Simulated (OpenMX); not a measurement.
Consider Sc.

Input file:

```
from ase.io import read
from ase.calculators.openmx import OpenMX
from ase.calculators.mixing import SumCalculator
from dftd3.ase import DFTD3

atoms = read('POSCAR')

def calculator():
    omx = OpenMX(
        label='Sc',
        command='openmx',
        nohup=True,
        xc='GGA-PBE',
        kpts=(11, 11, 11),
        system_currentdirectory='./',
        data_path='./DFT_DATA13',
        level_of_fileout=1,
        definition_of_atomic_species=[['Sc', 'Sc7.0-s3p2d2', 'Sc_PBE13']],
        atoms_speciesandcoordinates_unit='Ang',
        atoms_speciesandcoordinates=[['1', 'Sc', '0', '0', '0', 5.785, 5.215]],
        scf_spinpolarization='on',
        scf_electronictemperature=580.226,
        scf_energycutoff=400.0,
        scf_maxiter=100,
        scf_eigenvaluesolver='band',
        scf_mixing_type='rmm-diisk',
        scf_init_mixing_weight=0.05,
        scf_min_mixing_weight=0.001,
        scf_max_mixing_weight=0.3,
        scf_mixing_history=25,
        scf_mixing_startpulay=8,
        scf_criterion=1e-08,
        voronoi_charge=True,
        energy_decomposition=True,
    )
    return SumCalculator([omx, DFTD3(method='pbe', damping='d3zero')])

atoms.calc = calculator()
print('forces_eV_A', atoms.get_forces().round(6).tolist())
print('energy_eV', round(atoms.get_potential_energy(), 6))
print('dispersion_eV', round(atoms.calc.mixer.calcs[1].get_potential_energy(atoms), 6))
```

Command:

```sh
python run.py > run.log
```

Below, planes, directions and counts refer to the conventional cell (a = 3.15 Å, b = 3.15 Å, c = 3.17 Å, α = 63.11°, β = 60.60°, γ = 60.99°).

Space group P-1; changed on purpose from its base cell (cell strained at random at fixed volume); spin-polarised.

Theory: OpenMX Kohn-Sham DFT of a periodic cell, PBE with D3, OpenMX 2013 PBE set in OpenMX 3.8.5.

### What will maps of the valence pseudo-density show?

Sc–Sc (3.20 Å): ρ is about 0.12 e/Å³ halfway.
Sc–Sc (3.31 Å): the density is about 0.12 e/Å³ at the midpoint.

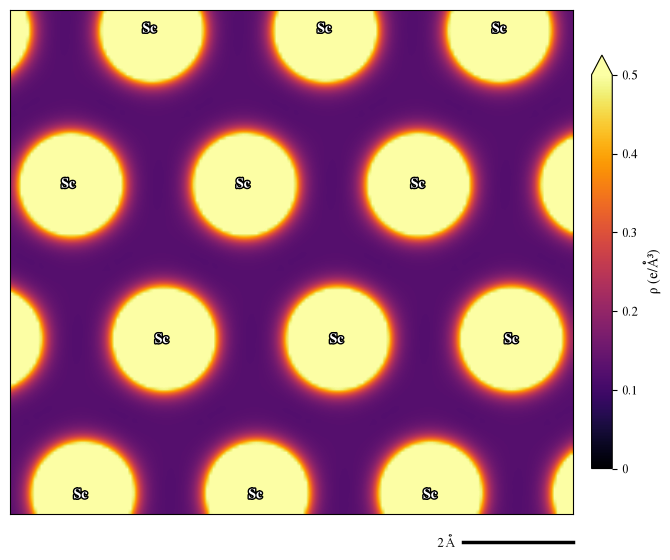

Computed valence pseudo-density on the (111) plane of the conventional cell. 

In a pseudopotential calculation such maps are meaningful between the atoms, not at the nuclei.

The OpenMX run behind this needed 94 s on one thread of Arm Neoverse V2. The host was shared, so the time is rough.
